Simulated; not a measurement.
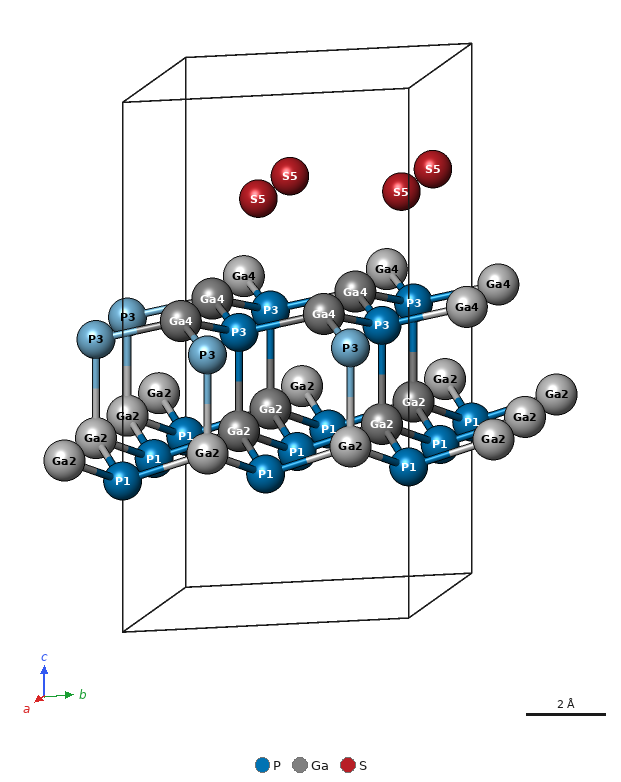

**Figure 1.** The input geometry (ball-and-stick view of the 2 × 2 repeat of the cell, with the vacuum cut short, seen slightly off an axis; neighbours outside the cell are drawn fainter; atoms are numbered from 1 in the order of the input). An atom can appear more than once, as a periodic image.

**Single-point calculation of Ga2P2S (part 1 of 2)**

Ga2P2S (slab, 5 atoms in the cell), computed with DFT PBEsol, scalar-relativistic, plane waves, PAW, PAW set soft_1, spin-polarised.

The structure derives from an entry of the Crystallography Open Database. Figures and captions count atoms from 1; the log counts them from 0 in places.

## The program's output
```
Warning: [file] the record states the generating functional pbe (its physics header spells it `PBE`), which answers neither for hamiltonian.xc's functional nor for the pbesol family's — results may be inconsistent (PPs are generated against a specific XC)
Warning: [file] the record states the generating functional pbe (its physics header spells it `PBE`), which answers neither for hamiltonian.xc's functional nor for the pbesol family's — results may be inconsistent (PPs are generated against a specific XC)
Warning: [file] the record states the generating functional pbe (its physics header spells it `PBE`), which answers neither for hamiltonian.xc's functional nor for the pbesol family's — results may be inconsistent (PPs are generated against a specific XC)
Engine: dft, x86_64-unknown-linux-gnu
Pseudopotentials: kind: paw
Pseudopotential: P, paw, valence charge 5, recommended cutoff 420 eV (normal), [file]
Pseudopotential: Ga, paw, valence charge 13, recommended cutoff 420 eV (normal), [file]
Pseudopotential: S, paw, valence charge 6, recommended cutoff 420 eV (normal), [file]
Functional definition: PBEsol
  exchange = pbesol_x
  correlation = pbesol_c
Crystal: 5 atoms, lattice volume = 267.566 Å³
Basis set: ecut = 420 eV, 5193 PW (Γ), exchange–correlation on 54×54×288 points (8 copies of the dense FFT grid, shifted against one another)
Bands: 27, of which v1, the nominal top of the filled ones, is band 21 counted from 1 (20 counted from 0)
Symmetry: 2 space group operations
k-points: 25 of 81 (time reversal used)
Non-local potential: P, projectors of the file, l = 0: 2, l = 1: 2, l = 2: 1
Non-local potential: Ga, projectors of the file, l = 0: 2, l = 1: 2, l = 2: 3, l = 3: 1
Non-local potential: S, projectors of the file, l = 0: 2, l = 1: 2, l = 2: 1
PAW form: soft (Blöchl's): semilocal exchange-correlation on the pseudo side does not see the compensation charge
PAW frozen core: P, regenerated for the run's functional, and the local potential with it (the file was generated under x = pbe(κ = 0.804, μ = 0.2195149727645171), c = pbe(β = 0.06672455060314922))
PAW frozen core: Ga, regenerated for the run's functional, and the local potential with it (the file was generated under x = pbe(κ = 0.804, μ = 0.2195149727645171), c = pbe(β = 0.06672455060314922))
PAW frozen core: S, regenerated for the run's functional, and the local potential with it (the file was generated under x = pbe(κ = 0.804, μ = 0.2195149727645171), c = pbe(β = 0.06672455060314922))
PAW one-centre angular grid: P, 110 points (default); XC on 64 Gauss nodes
PAW one-centre angular grid: Ga, 590 points (default); XC on 64 Gauss nodes
PAW one-centre angular grid: S, 110 points (default); XC on 64 Gauss nodes
Starting moments: Σ|m| = 2 μB on 1 of 5 sites
Initial wavefunctions: pseudopotential atomic-orbital guess
Functional: x = pbesol(κ = 0.804, μ = 0.12345679012345678), c = pbesol(β = 0.046)
SCF iter   1: F=—  HF=-9849.723926 eV  |F-HF|=—  |Δ(HF+E_count)|=         —  Δρ=1.38e-2 (↑1.38e-2 ↓1.31e-2)  dr2=5.47e0  dr2_m=1.18e-2  M=2.000 μB ∫|m|=2.030 μB  β_m=0.30  ethr=3.10e-3  p=0.000 e·Å  D=1.63e-6 V/Å  ΔV_dip=-0.00 eV  dr2_dipole=1.58e0  V_vac-E_F(+/−)=6.37/6.37 eV  ⟨swp⟩=9.7  Hψ=8351  notcnv=0
efield: sawtooth ramp at fractional position 0.8323 (placed from the atoms, in the widest stretch of the axis that holds none; the zero of the levels goes with the place), width 0.0400; the density the first Hamiltonian is built on has a dipole p = 0.000 e·Å; the dipole correction subtracts the counter field D = 1.63e-6 V/Å, which shifts the + side's vacuum level by -0.00 eV against the − side's; the planar-averaged density in the ramp window peaks in size at 3.8e-6 e/Å³
preconditioner: auto → LDOS  [metal: Δε(μ)=0.012 eV  Ē_g=12.220 eV  σ=0.050 eV  W_gap=0.14  n_scr=42 (ndim 8)  ℏωp=14.7 eV  f_vac=0.511  D(μ)=2.79/eV (n_scr^D=8)]
spin=Collinear: LDOS preconditioning applied to the charge; magnetization (m = ρ↑ − ρ↓) channel mixes plain (no charge-response kernel on spin).
SCF iter   2: F=—  HF=-9849.183237 eV  |F-HF|=—  |Δ(HF+E_count)|=   5.41e-1  Δρ=9.30e-3 (↑9.30e-3 ↓8.33e-3)  dr2=2.13e0  dr2_m=1.03e-2  M=2.000 μB ∫|m|=2.045 μB  β_m=0.30  ethr=3.10e-3  p=0.004 e·Å  D=2.53e-3 V/Å  ΔV_dip=-0.05 eV  dr2_dipole=7.20e-1  V_vac-E_F(+/−)=6.35/6.40 eV  ⟨swp⟩=3.6  Hψ=2903  notcnv=0  defer=67  κ⁻¹=1.0e0(r=1)
SCF iter   3: F=—  HF=-9849.051754 eV  |F-HF|=—  |Δ(HF+E_count)|=   1.31e-1  Δρ=5.72e-3 (↑3.94e-3 ↓5.72e-3)  dr2=9.19e-1  dr2_m=3.56e-2  M=1.802 μB ∫|m|=1.869 μB  β_m=0.30  ethr=3.10e-3  p=0.007 e·Å  D=4.66e-3 V/Å  ΔV_dip=-0.10 eV  dr2_dipole=4.51e-1  V_vac-E_F(+/−)=6.13/6.23 eV  ⟨swp⟩=3.0  Hψ=2010  notcnv=0  defer=67  κ⁻¹=3.3e-2(r=2)
SCF iter   4: F=—  HF=-9849.033987 eV  |F-HF|=—  |Δ(HF+E_count)|=   1.78e-2  Δρ=3.49e-3 (↑3.49e-3 ↓3.09e-3)  dr2=5.90e-2  dr2_m=9.31e-3  M=1.921 μB ∫|m|=1.982 μB  β_m=0.30  ethr=2.19e-3  p=0.002 e·Å  D=1.12e-3 V/Å  ΔV_dip=-0.02 eV  dr2_dipole=1.05e-2  V_vac-E_F(+/−)=6.25/6.27 eV  ⟨swp⟩=1.5  Hψ=1749  notcnv=0  defer=63  κ⁻¹=1.1e-3(r=3)
SCF iter   5: F=—  HF=-9849.039769 eV  |F-HF|=—  |Δ(HF+E_count)|=   5.78e-3  Δρ=1.58e-3 (↑1.58e-3 ↓1.33e-3)  dr2=1.04e-2  dr2_m=4.29e-3  M=1.948 μB ∫|m|=2.012 μB  β_m=1.00  ethr=1.41e-4  p=-0.009 e·Å  D=-6.35e-3 V/Å  ΔV_dip=0.13 eV  dr2_dipole=1.49e-3  V_vac-E_F(+/−)=6.26/6.13 eV  ⟨swp⟩=2.5  Hψ=1956  notcnv=0  defer=64  κ⁻¹=1.4e-4(r=4)
SCF iter   6: F=—  HF=-9849.048866 eV  |F-HF|=—  |Δ(HF+E_count)|=   9.10e-3  Δρ=9.64e-4 (↑4.41e-4 ↓9.64e-4)  dr2=1.64e-2  dr2_m=1.02e-3  M=1.949 μB ∫|m|=2.028 μB  β_m=0.30  ethr=2.47e-5  p=-0.013 e·Å  D=-9.09e-3 V/Å  ΔV_dip=0.19 eV  dr2_dipole=9.67e-3  V_vac-E_F(+/−)=6.25/6.06 eV  ⟨swp⟩=2.0  Hψ=1759  notcnv=0  defer=64  κ⁻¹=3.7e-5(r=5)
SCF iter   7: F=—  HF=-9849.049273 eV  |F-HF|=—  |Δ(HF+E_count)|=   4.06e-4  Δρ=6.75e-4 (↑3.12e-4 ↓6.75e-4)  dr2=7.93e-3  dr2_m=4.67e-4  M=1.950 μB ∫|m|=2.030 μB  β_m=1.00  ethr=2.47e-5  p=-0.016 e·Å  D=-1.09e-2 V/Å  ΔV_dip=0.23 eV  dr2_dipole=4.54e-3  V_vac-E_F(+/−)=6.26/6.03 eV  ⟨swp⟩=1.0  Hψ=1286  notcnv=0  defer=64  κ⁻¹=1.7e-5(r=6)
SCF iter   8: F=—  HF=-9849.049772 eV  |F-HF|=—  |Δ(HF+E_count)|=   4.99e-4  Δρ=4.64e-4 (↑1.94e-4 ↓4.64e-4)  dr2=1.36e-2  dr2_m=8.16e-5  M=1.950 μB ∫|m|=2.035 μB  β_m=0.30  ethr=1.89e-5  p=-0.020 e·Å  D=-1.37e-2 V/Å  ΔV_dip=0.29 eV  dr2_dipole=7.68e-3  V_vac-E_F(+/−)=6.26/5.97 eV  ⟨swp⟩=1.4  Hψ=1307  notcnv=0  defer=64  κ⁻¹=2.5e-6(r=7)
SCF iter   9: F=—  HF=-9849.049548 eV  |F-HF|=—  |Δ(HF+E_count)|=   2.24e-4  Δρ=1.99e-4 (↑1.99e-4 ↓1.99e-4)  dr2=2.95e-3  dr2_m=3.29e-5  M=1.951 μB ∫|m|=2.036 μB  β_m=1.00  ethr=1.89e-5  p=-0.022 e·Å  D=-1.50e-2 V/Å  ΔV_dip=0.31 eV  dr2_dipole=1.64e-3  V_vac-E_F(+/−)=6.26/5.95 eV  ⟨swp⟩=1.0  Hψ=1322  notcnv=0  defer=64  κ⁻¹=2.0e-6(r=8)
SCF iter  10: F=—  HF=-9849.049575 eV  |F-HF|=—  |Δ(HF+E_count)|=   2.71e-5  Δρ=1.44e-4 (↑1.44e-4 ↓9.65e-5)  dr2=6.59e-4  dr2_m=1.79e-5  M=1.951 μB ∫|m|=2.038 μB  β_m=1.00  ethr=7.03e-6  p=-0.024 e·Å  D=-1.59e-2 V/Å  ΔV_dip=0.33 eV  dr2_dipole=3.59e-4  V_vac-E_F(+/−)=6.27/5.93 eV  ⟨swp⟩=1.0  Hψ=1304  notcnv=0  defer=64  κ⁻¹=1.1e-6(r=8)
SCF iter  11: F=—  HF=-9849.049623 eV  |F-HF|=—  |Δ(HF+E_count)|=   4.77e-5  Δρ=1.19e-4 (↑7.62e-5 ↓1.19e-4)  dr2=9.98e-5  dr2_m=2.06e-5  M=1.951 μB ∫|m|=2.039 μB  β_m=1.00  ethr=1.57e-6  p=-0.024 e·Å  D=-1.64e-2 V/Å  ΔV_dip=0.34 eV  dr2_dipole=4.91e-5  V_vac-E_F(+/−)=6.27/5.92 eV  ⟨swp⟩=1.0  Hψ=1287  notcnv=0  defer=64  κ⁻¹=1.2e-6(r=8)
SCF iter  12: F=—  HF=-9849.049691 eV  |F-HF|=—  |Δ(HF+E_count)|=   6.82e-5  Δρ=4.36e-5 (↑2.21e-5 ↓4.36e-5)  dr2=3.15e-5  dr2_m=1.21e-6  M=1.951 μB ∫|m|=2.040 μB  β_m=1.00  ethr=2.38e-7  p=-0.024 e·Å  D=-1.60e-2 V/Å  ΔV_dip=0.33 eV  dr2_dipole=1.38e-5  V_vac-E_F(+/−)=6.26/5.93 eV  ⟨swp⟩=2.0  Hψ=1727  notcnv=0  defer=64  κ⁻¹=3.2e-6(r=8)
SCF iter  13: F=—  HF=-9849.049695 eV  |F-HF|=—  |Δ(HF+E_count)|=   3.44e-6  Δρ=1.80e-5 (↑1.10e-5 ↓1.80e-5)  dr2=2.65e-6  dr2_m=2.63e-7  M=1.951 μB ∫|m|=2.040 μB  β_m=1.20  ethr=7.50e-8  p=-0.024 e·Å  D=-1.59e-2 V/Å  ΔV_dip=0.33 eV  dr2_dipole=4.42e-7  V_vac-E_F(+/−)=6.26/5.93 eV  ⟨swp⟩=1.6  Hψ=1590  notcnv=0  defer=64
Mixer restart at iter 13: flushing history
spin-set hold released at iteration 13 (site moments contracting): the magnetisation degrees of freedom join the quasi-Newton model from the next iteration; the mixer history was flushed
SCF iter  14: F=—  HF=-9849.049696 eV  |F-HF|=—  |Δ(HF+E_count)|=   9.89e-7  Δρ=1.14e-5 (↑7.80e-6 ↓1.14e-5)  dr2=6.98e-6  dr2_m=1.55e-8  M=1.951 μB ∫|m|=2.040 μB  β_m=0.30  ethr=6.31e-9  p=-0.023 e·Å  D=-1.59e-2 V/Å  ΔV_dip=0.33 eV  dr2_dipole=2.76e-6  V_vac-E_F(+/−)=6.26/5.93 eV  ⟨swp⟩=2.1  Hψ=1789  notcnv=0  defer=64
density mixer auto → msr1: a metal under ldos (density of states about μ 0.78 of a free-electron gas's, 42 screened modes)
SCF iter  15: F=—  HF=-9849.049696 eV  |F-HF|=—  |Δ(HF+E_count)|=   2.21e-7  Δρ=7.59e-6 (↑5.58e-6 ↓7.59e-6)  dr2=2.48e-6  dr2_m=1.14e-8  M=1.951 μB ∫|m|=2.040 μB  β_m=0.62  ethr=6.31e-9  p=-0.023 e·Å  D=-1.59e-2 V/Å  ΔV_dip=0.33 eV  dr2_dipole=8.60e-7  V_vac-E_F(+/−)=6.26/5.93 eV  ⟨swp⟩=1.0  Hψ=1286  notcnv=0  defer=64
SCF iter  16: F=—  HF=-9849.049696 eV  |F-HF|=—  |Δ(HF+E_count)|=   5.20e-7  Δρ=6.09e-6 (↑2.27e-6 ↓6.09e-6)  dr2=7.83e-7  dr2_m=3.98e-8  M=1.951 μB ∫|m|=2.040 μB  β_m=0.81  ethr=5.91e-9  p=-0.023 e·Å  D=-1.59e-2 V/Å  ΔV_dip=0.33 eV  dr2_dipole=4.61e-7  V_vac-E_F(+/−)=6.26/5.93 eV  ⟨swp⟩=1.5  Hψ=1342  notcnv=0  defer=64
SCF iter  17: F=—  HF=-9849.049696 eV  |F-HF|=—  |Δ(HF+E_count)|=   7.05e-8  Δρ=6.17e-6 (↑8.48e-7 ↓6.17e-6)  dr2=1.73e-6  dr2_m=2.67e-8  M=1.951 μB ∫|m|=2.040 μB  β_m=0.91  ethr=1.86e-9  p=-0.023 e·Å  D=-1.58e-2 V/Å  ΔV_dip=0.33 eV  dr2_dipole=9.71e-7  V_vac-E_F(+/−)=6.26/5.93 eV  ⟨swp⟩=1.1  Hψ=1292  notcnv=0  defer=64
SCF iter  18: F=—  HF=-9849.049696 eV  |F-HF|=—  |Δ(HF+E_count)|=   5.19e-9  Δρ=4.73e-6 (↑1.40e-6 ↓4.73e-6)  dr2=1.27e-6  dr2_m=1.13e-8  M=1.951 μB ∫|m|=2.040 μB  β_m=0.89  ethr=1.86e-9  p=-0.023 e·Å  D=-1.58e-2 V/Å  ΔV_dip=0.33 eV  dr2_dipole=6.85e-7  V_vac-E_F(+/−)=6.26/5.93 eV  ⟨swp⟩=1.0  Hψ=1307  notcnv=0  defer=64
SCF iter  19: F=—  HF=-9849.049696 eV  |F-HF|=—  |Δ(HF+E_count)|=   3.42e-8  Δρ=2.63e-6 (↑7.46e-7 ↓2.63e-6)  dr2=2.67e-7  dr2_m=5.24e-9  M=1.951 μB ∫|m|=2.040 μB  β_m=0.95  ethr=1.86e-9  p=-0.023 e·Å  D=-1.58e-2 V/Å  ΔV_dip=0.33 eV  dr2_dipole=1.42e-7  V_vac-E_F(+/−)=6.26/5.93 eV  ⟨swp⟩=1.0  Hψ=1286  notcnv=0  defer=64
SCF iter  20: F=-9849.049696 eV  HF=-9849.049696 eV  |F-HF|=7.57e-9  |Δ(HF+E_count)|=  2.35e-10  Δρ=7.63e-7 (↑7.02e-7 ↓7.63e-7)  dr2=6.59e-9  dr2_m=1.45e-10  M=1.951 μB ∫|m|=2.040 μB  ethr=2.38e-10  p=-0.023 e·Å  D=-1.58e-2 V/Å  ΔV_dip=0.33 eV  dr2_dipole=1.31e-9  V_vac-E_F(+/−)=6.26/5.93 eV  ⟨swp⟩=13.5  Hψ=6234  notcnv=0
SCF 1 converged in 20 iterations: F = -9849.049696 eV  dr2 = 6.59e-9
  greatest PAW one-centre occupation: 0.995 electrons in one spin orbital (limit 2), on the Ga atom at site 3 (counted from 0), in its partial waves of l = 2
```

Time and hardware: the PBEsol single point behind this (5 atoms in its input) needed 32 s of wall time on one thread of Intel Xeon 6975P-C (Granite Rapids), with a peak memory of 0.64 GiB. The command was `dft run input.yaml --threads 1 --pin off --max-ram 3072MiB --backend cpu --events-out ev --progress --plain --runs-dir out`. The host was shared, and the program was a development build.
